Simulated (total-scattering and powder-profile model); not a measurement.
# When intensities mislead: texture in RbGeBr₃

RbGeBr₃, monoclinic, space group P2₁/m (No. 11), a = 6.152 Å, b = 7.453 Å, c = 8.146 Å and β = 105.8° (computed by DFT). The lines were simulated for Cu Kα₁ and Kα₂ radiation, once for crystallites that point in all directions alike and once for a sample with a preferred orientation. Lines that stand closer than their width are drawn as one, and each pattern is scaled to its own strongest.

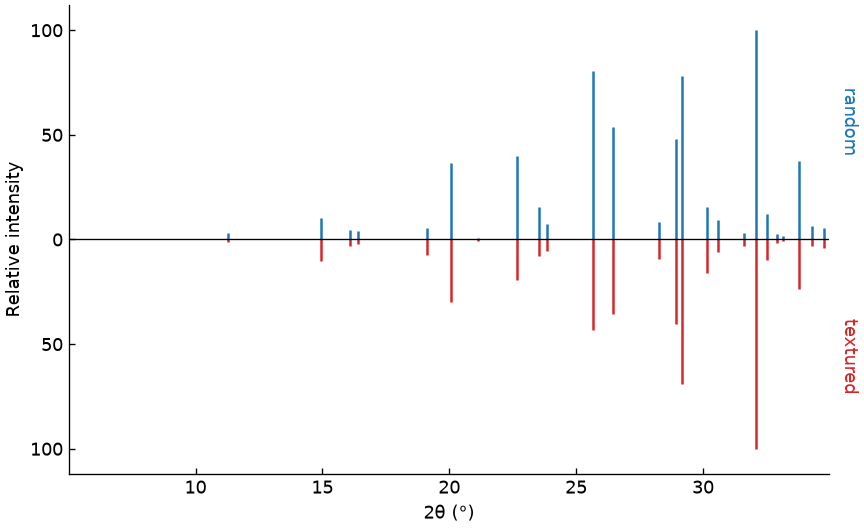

The clearest sign is the peak at 25.7°, (012): 80 % of the strongest in the random powder, 43 % in the textured one. The texture follows the March–Dollase function with parameter 0.7, under 1: crystallites lie mostly with (110) planes parallel to the sample's surface, as plates do, and reflections of planes near to them gain. Positions don't change, so such a pattern still fits the lattice but not the intensities that the structure alone would give. The structure is taken as given: this run doesn't tell whether it is the form that the compound takes at room conditions.
